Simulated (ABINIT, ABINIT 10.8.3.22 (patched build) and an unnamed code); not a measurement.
## AlGaN2 (P3m1): Bethe-Salpeter spectra with ABINIT

Wanted: excitons and ε₂ of AlGaN2 (P3m1), with cost.

Method: LDA and many-body steps on it, plane waves, in ABINIT 10.8.3.22 (patched build) and the unnamed code.

## Step 1: The structure

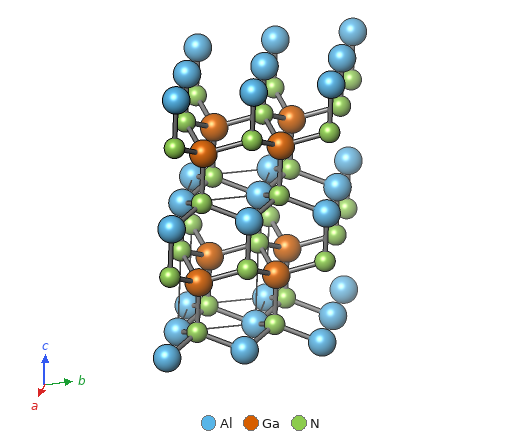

The starting structure, seen slightly off an axis (aluminium blue, gallium orange, nitrogen green). 2×2×2 cells are drawn. Bonds to atoms that aren't drawn are left out. Some periodic images of atoms are drawn too.

As a file:

```cif
data_structure
_symmetry_space_group_name_H-M 'P3m1'
_symmetry_Int_Tables_number 156
_cell_length_a 3.1453
_cell_length_b 3.1453
_cell_length_c 5.0969
_cell_angle_alpha 90.000
_cell_angle_beta 90.000
_cell_angle_gamma 120.000
_cell_volume 43.67
loop_
_atom_site_label
_atom_site_type_symbol
_atom_site_symmetry_multiplicity
_atom_site_Wyckoff_symbol
_atom_site_fract_x
_atom_site_fract_y
_atom_site_fract_z
_atom_site_occupancy
Al1 Al 1 a 0.00000 0.00000 0.99926 1
Ga1 Ga 1 c 0.66667 0.33333 0.49717 1
N1 N 1 c 0.66667 0.33333 0.11180 1
N2 N 1 a 0.00000 0.00000 0.62816 1
```

The cell and positions are those that the Materials Project relaxed with its own functionals (PBE, PBE+U or r2SCAN), kept fixed.

## Step 2: Empty states on the mesh, 3×3×2 mesh, 38 bands

This step: ABINIT 10.8.3.22 (patched build); DFT, LDA, plane waves, norm-conserving pseudopotentials.

The sums over transitions need many empty states on a uniform mesh; this step solves for them.

Contents of run.abi:

```
acell 3*1.0 Angstrom
rprim 
  3.145282644058 -0.000000000015 0.000000000000
  -1.572641322016 2.723894671844 0.000000000000
  0.000000000000 0.000000000000 5.096893730000
ntypat 3
znucl 13 31 7
natom 4
typat 1 2 3 3
xred 
  0.000000000000 0.000000000000 0.999263770000
  0.666666666667 0.333333333333 0.497174210000
  0.666666666667 0.333333333333 0.111803640000
  0.000000000000 0.000000000000 0.628158390000
pp_dirpath "pseudos"
pseudos "Al.upf, Ga.upf, N.upf"
ecut 36
ngkpt 3 3 2
nshiftk 1
shiftk 0 0 0
kptopt 1
chksymbreak 0
iscf -2
irdden 1
istwfk *1
nband 38
nbdbuf 4
tolwfr 1e-09
nstep 60
prtvol 0
indata_prefix "in"
outdata_prefix "out"
tmpdata_prefix "tmp"
```

On the command line:

```sh
abinit run.abi > log
```

Numbers of over 12 decimals in the logs are rounded to 6 here.

The log of the run:

```text
.Version 10.8.3.22 of ABINIT. v10.8.2 released Aug 2026.

 Symmetries : space group P3 m 1 (#156); Bravais hP (primitive hexag.)
[... echo of the input left out ...]
== DATASET  1 ==================================================================
-   mpi_nproc: 1, omp_nthreads: -1 (-1 if OMP is not activated)

--- !DatasetInfo
iteration_state: {dtset: 1, }
dimensions: {natom: 4, nkpt: 6, mband: 38, nsppol: 1, nspinor: 1, nspden: 1, mpw: 3066, }
cutoff_energies: {ecut:  36.0, pawecutdg:  -1.0, }
[...]
0.58010    0.58010    0.62862    0.64324    0.64324    0.73459    0.74718    0.74718
   0.84156    0.84156    0.87230    0.93739    1.03317    1.05083    1.05083    1.19959
   1.19959    1.21708    1.29836    1.30187    1.30187    1.42375
 prteigrs : prtvol=0 or 1, do not print more k-points.

== END DATASET(S) ==============================================================
================================================================================

 -outvars: echo values of variables after computation  --------
            nband          38
             nkpt           6
          spgroup         156
 [... the other variables as echoed above ...]

 Calculation completed.
```

Wall time 16 s (1 MPI rank of Arm Neoverse V1, shared host); peak memory 0.07 GiB.

This step gave:

```yaml
gap: 2.921 eV
k_of_the_valence_top: 0, 0, 0
k_of_the_conduction_bottom: 0, 0, 0
least_direct_gap: 2.921 eV
k_points_computed: 6
lowest_point_of_the_top_converged_band_above_the_valence_top: 26.97 eV
```

On this mesh the gap is 2.921 eV.

The density comes from a self-consistent run that is not shown.

## Step 3: Screening, 3×3×2 mesh, 34 bands, screening to 98 eV

The RPA dielectric matrix is built and inverted for each q.

This step: RPA screening on LDA, plane waves, norm-conserving pseudopotentials.

run.abi, as its differences from that of step 2:

```diff
@@ -22,10 +22,11 @@
 chksymbreak 0
-iscf -2
-irdden 1
 istwfk *1
-nband 38
-nbdbuf 4
-tolwfr 1e-09
-nstep 60
-prtvol 0
+occopt 1
+irdwfk 1
+optdriver 3
+nband 34
+ecuteps 3.6
+inclvkb 2
+awtr 1
+symchi 1
 indata_prefix "in"
```

On the command line:

```sh
abinit run.abi > log
```

The log of the run:

```text
.Version 10.8.3.22 of ABINIT. v10.8.2 released Aug 2026.

 Symmetries : space group P3 m 1 (#156); Bravais hP (primitive hexag.)
[... echo of the input left out ...]
== DATASET  1 ==================================================================
-   mpi_nproc: 1, omp_nthreads: -1 (-1 if OMP is not activated)

--- !DatasetInfo
iteration_state: {dtset: 1, }
dimensions: {natom: 4, nkpt: 6, mband: 34, nsppol: 1, nspinor: 1, nspden: 1, mpw: 3066, }
cutoff_energies: {ecut:  36.0, pawecutdg:  -1.0, }
[...]
--------------------------------------------------------------------------------
[... chi0 elements left out ...]
 For q-point:  0.000010 0.000020 0.000030
  dielectric constant =   6.6069
  dielectric constant without local fields =   7.0968

  Average fulfillment of the sum rule on Im[epsilon] for q-point    1 :     30.03  [%]
[... wings left out ...]
  q-point number  2        q = ( 0.333333, 0.000000, 0.000000) [r.l.u.]
--------------------------------------------------------------------------------
[... chi0 elements left out ...]
  Average fulfillment of the sum rule on Im[epsilon] for q-point    2 :     38.01  [%]

 [... 4 further q-points ...]
```

Wall time 8.1 s (1 MPI rank); peak memory 0.15 GiB.

This step gave:

```yaml
eps_infinity_with_local_fields_on_this_mesh_along_the_program_s_q_direction: 6.607
the_same_without_local_fields: 7.097
plasma_frequency: 28.65 eV
plane_waves_in_the_screening_matrix: 99
```

Local fields lower ε∞ by 7 %. On a Γ-centred mesh this coarse the value itself is usually too large, while a short band sum pulls it down.

## Step 4: Self-energy, 3×3×2 mesh, 34 bands, screening to 98 eV

The self-energy is evaluated for the states that the input lists, and the levels follow from it, in one-shot runs by the linearised quasiparticle equation.

This step: G0W0 on LDA, plane waves, norm-conserving pseudopotentials.

run.abi, as its differences from that of step 3:

```diff
@@ -25,8 +25,15 @@
 irdwfk 1
-optdriver 3
+optdriver 4
 nband 34
+gwcalctyp 0
+ecutsigx 36
+symsigma 1
+nkptgw 1
+kptgw 
+  0.0000000000 0.0000000000 0.0000000000
+bdgw 
+  12 15
 ecuteps 3.6
-inclvkb 2
-awtr 1
-symchi 1
+irdscr 1
+ppmodel 1
 indata_prefix "in"
```

On the command line:

```sh
abinit run.abi > log
```

The log of the run:

```text
.Version 10.8.3.22 of ABINIT. v10.8.2 released Aug 2026.

 Symmetries : space group P3 m 1 (#156); Bravais hP (primitive hexag.)
[... echo of the input left out ...]
== DATASET  1 ==================================================================
-   mpi_nproc: 1, omp_nthreads: -1 (-1 if OMP is not activated)

--- !DatasetInfo
iteration_state: {dtset: 1, }
dimensions: {natom: 4, nkpt: 6, mband: 34, nsppol: 1, nspinor: 1, nspden: 1, mpw: 3066, }
cutoff_energies: {ecut:  36.0, pawecutdg:  -1.0, }
[...]
13   5.381 -17.816 -21.198   4.000   0.795  -0.258 -17.324   0.492   5.873
       14   8.302 -13.907  -9.027  -3.207   0.819  -0.221 -12.537   1.370   9.672
       15  10.864 -12.213  -6.717  -3.676   0.830  -0.205 -10.703   1.510  12.375

== END DATASET(S) ==============================================================
================================================================================

 -outvars: echo values of variables after computation  --------
           etotal      0.0000000000E+00
            nband          34
             nkpt           6
          spgroup         156
 [... the other variables as echoed above ...]

 Calculation completed.
```

Elapsed: 3.6 s, on 1 MPI rank; peak memory 0.15 GiB.

This step gave:

| Item | Value |
| --- | --- |
| G0W0 gap on the points computed | 3.799 eV |
| starting gap on the mesh | 2.921 eV |
| k of the valence top | 0, 0, 0 |
| k of the conduction bottom | 0, 0, 0 |
| least direct G0W0 gap on the computed points | 3.799 eV |

The gap on the mesh goes from 2.92 eV to 3.80 eV, a correction of +0.88 eV.

The gap opens by 0.878 eV; the next steps shift the empty bands rigidly by 0.878 eV.

## Step 5: Excitons

Optical absorption needs the electron-hole interaction, solved here in a basis of vertical transitions on the mesh.

This step: Bethe-Salpeter equation on LDA with a scissors shift, plane waves, norm-conserving pseudopotentials.

run.abi, as its differences from that of step 4:

```diff
@@ -25,15 +25,17 @@
 irdwfk 1
-optdriver 4
-nband 34
-gwcalctyp 0
-ecutsigx 36
-symsigma 1
-nkptgw 1
-kptgw 
-  0.0000000000 0.0000000000 0.0000000000
-bdgw 
-  12 15
+optdriver 99
+bs_calctype 1
+mbpt_sciss 0.878 eV
+bs_loband 8
+nband 17
+bs_exchange_term 1
+bs_coulomb_term 11
+bs_coupling 0
+bs_algorithm 1
+bs_freq_mesh 0 10 0.1 eV
+zcut 0.15 eV
 ecuteps 3.6
+ecutwfn 18
+inclvkb 2
 irdscr 1
-ppmodel 1
 indata_prefix "in"
```

On the command line:

```sh
abinit run.abi > log
```

The log of the run:

```text
.Version 10.8.3.22 of ABINIT. v10.8.2 released Aug 2026.

 Symmetries : space group P3 m 1 (#156); Bravais hP (primitive hexag.)
[... echo of the input left out ...]
== DATASET  1 ==================================================================
-   mpi_nproc: 1, omp_nthreads: -1 (-1 if OMP is not activated)

--- !DatasetInfo
iteration_state: {dtset: 1, }
dimensions: {natom: 4, nkpt: 6, mband: 17, nsppol: 1, nspinor: 1, nspden: 1, mpw: 1099, }
cutoff_energies: {ecut:  18.0, pawecutdg:  -1.0, }
electrons: {nelect:   2.60000000E+01, charge:   0.00000000E+00, occopt:   1.00000000E+00, tsmear:   1.00000000E-02, }

 Exciton: Calculation of dielectric properties by solving the Bethe-Salpeter equation
 in frequency domain and reciprocal space on a transitions basis set.
 Based on a program developed by L. Reining, V. Olevano, F. Sottile,
 S. Albrecht, and G. Onida. Incorporated in ABINIT by M. Giantomassi.

.Using double precision arithmetic ; gwpc =  8

[... cell and pseudopotentials left out ...]
--------------------------------------------------------------------------------

 ==== K-mesh for the wavefunctions ====
 Number of points in the irreducible wedge :     6
[... list of points left out ...]
 Together with  6 symmetry operations and time-reversal symmetry
 yields    18 points in the full Brillouin Zone.

 ==== Q-mesh for the screening function ====
 Number of points in the irreducible wedge :     6
[... list of points left out ...]
 Together with  6 symmetry operations and time-reversal symmetry
 yields    18 points in the full Brillouin Zone.

 vcoul_init : cutoff-mode = AUXILIARY_FUNCTION
 q-points for optical limit:   1
     1)      0.000010    0.000020    0.000030
 setmesh: FFT mesh size selected  =    15x   15x   27
          total number of points  =         6075

 ==== Fundamental parameters for the solution of the Bethe-Salpeter equation: ====
 Algorithm: Direct diagonalization.
 Dimension of the v, W matrices,  npweps  = 99
 Cutoff for the wavefunctions,    npwwfn  = 1099
 Number of k-points in the IBZ,   nkibz   = 6
 Highest empty band included,     nband   = 17
 === Spin UP ===
 Number of resonant transitions          432
 Lowest occupied state                   8
 Highest occupied state                  13
 Lowest unoccupied state                 14
 Highest unoccupied state                17
 Minimum frequency [eV]           Emin    =   0.00
 Maximum frequency [eV]           Emax    =  10.00
 Frequency step [eV]              dE      =   0.10
 Lorentzian broadening [eV]       eta     =   0.15
 RPA L0 with KS energies and KS wavefunctions
 Scissors operator energy [eV] =          0.88
 Local fields effects (v term) included
 Excitonic effects (W term) included
 Full W_GG' included
 W is read from an external SCR file
 Resonant-only calculation (Hermitian case)

 Calculating epsilon_Macro(q-->0,w), along the following directions:
 q = (  0.819237  0.000000  0.000000) [r.l.u.]
 q = (  0.000000  0.819237  0.000000) [r.l.u.]
 q = (  0.000000  0.000000  1.532938) [r.l.u.]
 q = (  0.945973 -0.472986  0.000000) [r.l.u.]
 q = ( -0.000000  0.819237  0.000000) [r.l.u.]
 q = (  0.000000  0.000000  1.532938) [r.l.u.]
 Number of electrons calculated from density =   25.8405; Expected =   26.0000
 average of density, n =  0.087690
 r_s =    1.3963
 omega_plasma =   28.5647 [eV]

. Writing resonant excitonic Hamiltonian on file out_BSR; file size=   0.00 [Gb].
 Direct diagonalization of the resonant excitonic Hamiltonian, Matrix size= 432
. Using LAPACK sequential version.
 Excitonic eigenvalues in eV up to n=   32
   3.19659   3.19785   3.34045   4.30488   4.30729   5.30197   5.30904   5.77157
   5.77318   5.90564   6.07504   6.07835   6.15769   6.16395   6.25972   6.28220
   6.28420   6.34374   6.36690   6.41275   6.57172   6.58541   6.66380   6.69972
   6.71051   6.72825   6.73590   6.77139   6.79268   6.80813   6.81312   6.84495

 First excitonic eigenvalue=    3.20 [eV]
 Last  excitonic eigenvalue=   17.37 [eV]

 GW  direct gap       3.80  0.00 [eV]
 EXC direct gap       3.20  0.00 [eV]
 EXC binding energy   0.60  0.00 [eV]

 Excitonic eigenvalues up to the GW energy gap [eV]
  1 (  3.20  0.00)
  2 (  3.20  0.00)
  3 (  3.34  0.00)

 Macroscopic dielectric function:
 omega [eV] <KS_RPA_nlf>  <GW_RPA_nlf>  <BSE>
   0.0000   6.2583   0.0000   5.5206   0.0000   6.4618   0.0000
   0.1000   6.2606   0.0072   5.5219   0.0038   6.4642   0.0072
   0.2000   6.2678   0.0146   5.5258   0.0077   6.4714   0.0145
   0.3000   6.2799   0.0220   5.5322   0.0116   6.4835   0.0220
   0.4000   6.2970   0.0297   5.5412   0.0156   6.5005   0.0296
   0.5000   6.3193   0.0378   5.5529   0.0196   6.5227   0.0375
   0.6000   6.3470   0.0462   5.5673   0.0238   6.5503   0.0458
   0.7000   6.3805   0.0552   5.5845   0.0282   6.5834   0.0545
   0.8000   6.4201   0.0649   5.6047   0.0327   6.6225   0.0637
   0.9000   6.4664   0.0755   5.6279   0.0374   6.6678   0.0736

 Writing KS-RPA macroscopic dielectric function without local fields to file: out_RPA_NLF_MDF
 Writing GW-RPA macroscopic dielectric function without local fields to file: out_GW_NLF_MDF
 Writing EXC Macroscopic dielectric function to file: out_EXC_MDF

== END DATASET(S) ==============================================================
================================================================================

 -outvars: echo values of variables after computation  --------
           etotal      0.0000000000E+00
            nband          17
             nkpt           6
          spgroup         156
 [... the other variables as echoed above ...]

 Calculation completed.
```

Wall time 9.9 s (1 MPI rank); peak memory 0.08 GiB.

This step gave:

- direct gap of the transition levels: 3.799 eV
- transitions in the window: 432
- first strong exciton (over a fiftieth of the strongest listed): 3.197 eV
- lowest state: 3.197 eV
- binding of the lowest state below the direct gap: 0.6024 eV
- Coulomb term of one mesh cell: 0.6707 eV

The binding is 0.90 times the screened Coulomb term of one mesh cell (0.67 eV), so it is not shown settled.

The lowest state lies at 3.197 eV, 0.602 eV under the direct gap.

Lines within 3 meV are set at the lowest of them, and the highest group, which the list may cut short, is left out; lines within 3 meV are set at the lowest of them, and the highest group, which the list may cut short, is left out. Exciton lines, with heights relative to the strongest:

```csv
position (eV),lines merged,"oscillator strength, relative"
3.197,2,100
3.341,1,41
4.305,2,0.7
5.302,1,21
5.309,1,21
5.772,2,1.6
5.906,1,1.3
6.075,1,0.0
6.078,1,0.1
6.158,1,0.2
6.164,1,0.2
```

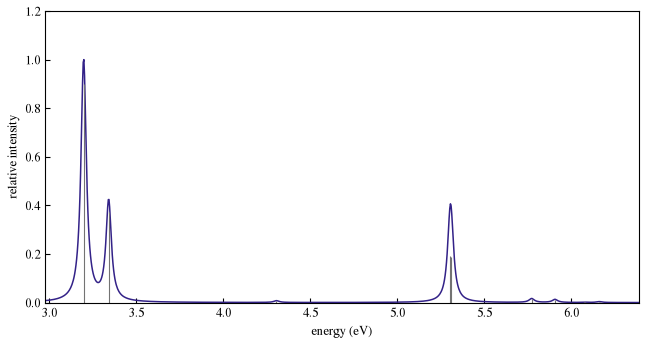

The exciton spectrum, broadened with Lorentzians of width 0.037 eV; bars mark the lines.

The ε₂ has structure finer than the step of the table below, so its rows give means over 0.5 eV, whole bins alone (the curve runs from 0 to 10 eV). Peaks (eV: height): BSE 3.20: 16.4, 5.30: 6.40, 6.40: 19.2, 7.80: 12.6, 9.70: 4.33; no electron-hole interaction 3.80: 13.0, 6.00: 4.06, 7.60: 15.6, 8.50: 20.1; Kohn-Sham, no shift 2.90: 12.4, 5.10: 4.11, 6.70: 15.4, 7.60: 20.7, 9.50: 6.26.

Mean over the three Cartesian directions of q; broadening 0.15 eV; transition window only. Limits: finite bands, cutoff and mesh; exchange with frozen shells missing; no spin-orbit coupling; coarse k mesh; exciton not shown settled in the k mesh. Table of ε₂ by photon energy; means over each step:

```csv
photon energy (eV),BSE,no electron-hole interaction,"Kohn-Sham, no shift"
0.5,0.0379,0.0198,0.0383
1.0,0.0856,0.0428,0.0888
1.5,0.162,0.0739,0.179
2.0,0.327,0.125,0.422
2.5,0.939,0.230,2.10
3.0,7.62,0.571,8.71
3.5,6.97,3.91,1.54
4.0,1.10,7.38,0.594
4.5,0.796,1.04,0.655
5.0,2.28,0.567,2.54
5.5,3.81,0.843,1.80
6.0,5.76,2.76,4.54
6.5,17.4,1.83,13.2
7.0,11.0,6.29,12.3
7.5,10.2,14.4,15.2
8.0,8.77,11.5,7.91
8.5,4.35,15.2,5.12
9.0,2.26,6.99,3.13
9.5,3.53,3.94,5.29
```

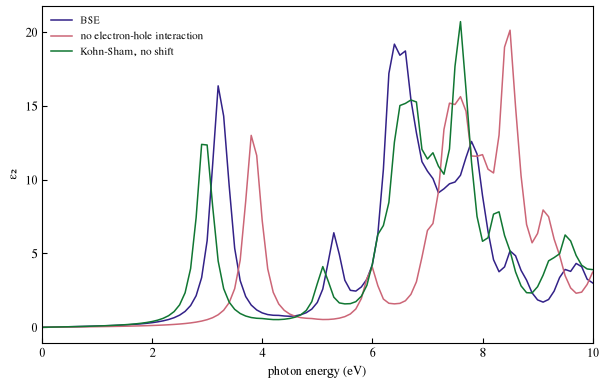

ε₂, plotted against photon energy.

## Step 6: Triplet (no exchange term)

run.abi, as its differences from that of step 5:

```diff
@@ -28,5 +28,5 @@
 mbpt_sciss 0.878 eV
-bs_loband 8
-nband 17
-bs_exchange_term 1
+bs_loband 9
+nband 15
+bs_exchange_term 0
 bs_coulomb_term 11
@@ -34,3 +34,3 @@
 bs_algorithm 1
-bs_freq_mesh 0 10 0.1 eV
+bs_freq_mesh 0 8 0.05 eV
 zcut 0.15 eV
```

On the command line:

```sh
abinit run.abi > log
```

The log of the run:

```text
.Version 10.8.3.22 of ABINIT. v10.8.2 released Aug 2026.

 Symmetries : space group P3 m 1 (#156); Bravais hP (primitive hexag.)
[... echo of the input left out ...]
== DATASET  1 ==================================================================
-   mpi_nproc: 1, omp_nthreads: -1 (-1 if OMP is not activated)

--- !DatasetInfo
iteration_state: {dtset: 1, }
dimensions: {natom: 4, nkpt: 6, mband: 15, nsppol: 1, nspinor: 1, nspden: 1, mpw: 1099, }
cutoff_energies: {ecut:  18.0, pawecutdg:  -1.0, }
electrons: {nelect:   2.60000000E+01, charge:   0.00000000E+00, occopt:   1.00000000E+00, tsmear:   1.00000000E-02, }

 Exciton: Calculation of dielectric properties by solving the Bethe-Salpeter equation
 in frequency domain and reciprocal space on a transitions basis set.
 Based on a program developed by L. Reining, V. Olevano, F. Sottile,
 S. Albrecht, and G. Onida. Incorporated in ABINIT by M. Giantomassi.

.Using double precision arithmetic ; gwpc =  8

[... cell and pseudopotentials left out ...]
--------------------------------------------------------------------------------

 ==== K-mesh for the wavefunctions ====
 Number of points in the irreducible wedge :     6
[... list of points left out ...]
 Together with  6 symmetry operations and time-reversal symmetry
 yields    18 points in the full Brillouin Zone.

 ==== Q-mesh for the screening function ====
 Number of points in the irreducible wedge :     6
[... list of points left out ...]
 Together with  6 symmetry operations and time-reversal symmetry
 yields    18 points in the full Brillouin Zone.

 vcoul_init : cutoff-mode = AUXILIARY_FUNCTION
 q-points for optical limit:   1
     1)      0.000010    0.000020    0.000030
 setmesh: FFT mesh size selected  =    15x   15x   27
[...]
q = (  0.000000  0.000000  1.532938) [r.l.u.]
 Number of electrons calculated from density =   25.8405; Expected =   26.0000
 average of density, n =  0.087690
 r_s =    1.3963
 omega_plasma =   28.5647 [eV]

. Writing resonant excitonic Hamiltonian on file out_BSR; file size=   0.00 [Gb].
 Direct diagonalization of the resonant excitonic Hamiltonian, Matrix size= 180
. Using LAPACK sequential version.
 Excitonic eigenvalues in eV up to n=   32
   3.10848   3.11003   3.26124   4.24244   4.24552   5.24437   5.25171   5.76027
   5.76227   5.84056   6.06862   6.07208   6.15041   6.15794   6.22236   6.24007
   6.26776   6.28493   6.30125   6.41978   6.53408   6.54022   6.57297   6.65204
   6.68328   6.68887   6.71936   6.72780   6.77059   6.80630   6.81463   6.84805

 First excitonic eigenvalue=    3.11 [eV]
 Last  excitonic eigenvalue=   13.53 [eV]

 GW  direct gap       3.80  0.00 [eV]
 EXC direct gap       3.11  0.00 [eV]
 EXC binding energy   0.69  0.00 [eV]

 Excitonic eigenvalues up to the GW energy gap [eV]
  1 (  3.11  0.00)
  2 (  3.11  0.00)
  3 (  3.26  0.00)

 Macroscopic dielectric function:
 omega [eV] <KS_RPA_nlf>  <GW_RPA_nlf>  <BSE>
   0.0000   5.3372   0.0000   4.6770   0.0000   5.6142   0.0000
   0.0500   5.3378   0.0035   4.6773   0.0018   5.6148   0.0038
   0.1000   5.3395   0.0069   4.6782   0.0036   5.6167   0.0076
[...]
0.4000   5.3744   0.0285   4.6963   0.0146   5.6549   0.0312
   0.4500   5.3844   0.0323   4.7014   0.0165   5.6659   0.0353

 Writing KS-RPA macroscopic dielectric function without local fields to file: out_RPA_NLF_MDF
 Writing GW-RPA macroscopic dielectric function without local fields to file: out_GW_NLF_MDF
 Writing EXC Macroscopic dielectric function to file: out_EXC_MDF

== END DATASET(S) ==============================================================
================================================================================

 -outvars: echo values of variables after computation  --------
           etotal      0.0000000000E+00
            nband          15
             nkpt           6
          spgroup         156
 [... the other variables as echoed above ...]

 Calculation completed.
```

Wall time 4.5 s (1 MPI rank); peak memory 0.08 GiB.

The lowest triplet lies at 3.108 eV; without spin-orbit coupling triplets are dark, so no spectrum is read.

(Continued in part 2 of 3.)

[Paths, hosts, dates, memory and timing lines, banners, echoed tables and standing remarks are left out of the program output.]

[Logs are printed without paths, hosts, clocks, repeated set-up lines and the standing remarks that a program may print on its own settings, such as how far it seeks lower states.]

[Runs of the session that timed out or met a known fault of the program may be left out.]

[Hosts, paths, dates, database ids (printed as entryN), source tags and the programs' standing remarks are cut or masked in the printed files.]

[G0W0 gaps are taken among the corrected bands and points alone; a level outside them can change the order at an edge.]

[Where the unnamed code stands beside ABINIT at settings called matched, ABINIT's density can come from a denser mesh and the files from another edition; pairs whose starting gaps differed by over 0.03 eV were left out, so agreement reads better than it is.]
